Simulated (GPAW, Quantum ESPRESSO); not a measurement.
# X-ray absorption near the Cu K edge of YCu beside the emission into the same level

YCu (space group Pm3̄m, No. 221), with a = 3.458 Å. The absorbing Cu atom has eight Y at 2.99 Å and six Cu at 3.46 Å as nearest neighbours. The Cu K edge was computed with LDA in GPAW, from dipole transitions into the empty bands. The core level stays filled, so the final states are those of the ground state. Each line is drawn as a Gaussian of 1.55 eV full width that widens to 3.5 eV at 25 eV.

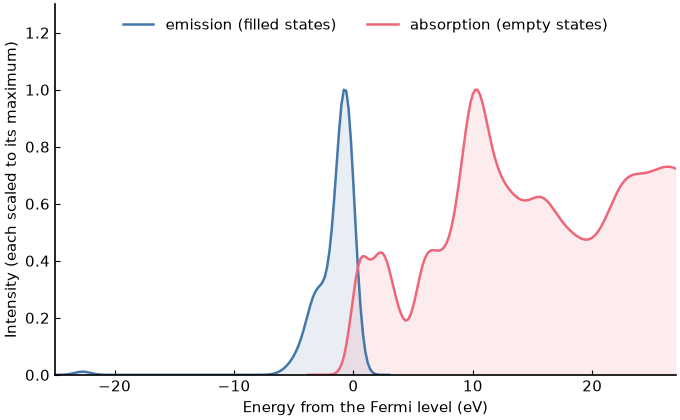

The emission is strongest 0.7 eV below the Fermi level, the absorption 10.3 eV above it. There is no gap on the mesh used, so the filled and empty parts meet. Both parts show the p character at the Cu atom: emission that of the filled bands, absorption that of the empty ones. Such bands belong to the neighbours as well. The missing core hole would change the absorption, in the first few eV most of all. The run says nothing on whether this crystal structure is the stable one.

What the underlying runs cost (LDA, YCu, 2 atoms), all on 4 MPI ranks of Arm Neoverse V2, shared host:

| program | run | k-mesh | cutoff | spectrum's k-mesh | empty bands | wall time |
| --- | --- | --- | --- | --- | --- | --- |
| Quantum ESPRESSO's pw.x | SCF | 8×8×8 | 61 Ry | – | – | 6.1 s |
| GPAW | core-level spectrum | 10×10×10 | 500 eV | 9×9×9 | 33 | – |

[This study's Quantum ESPRESSO runs used version 7.5.]
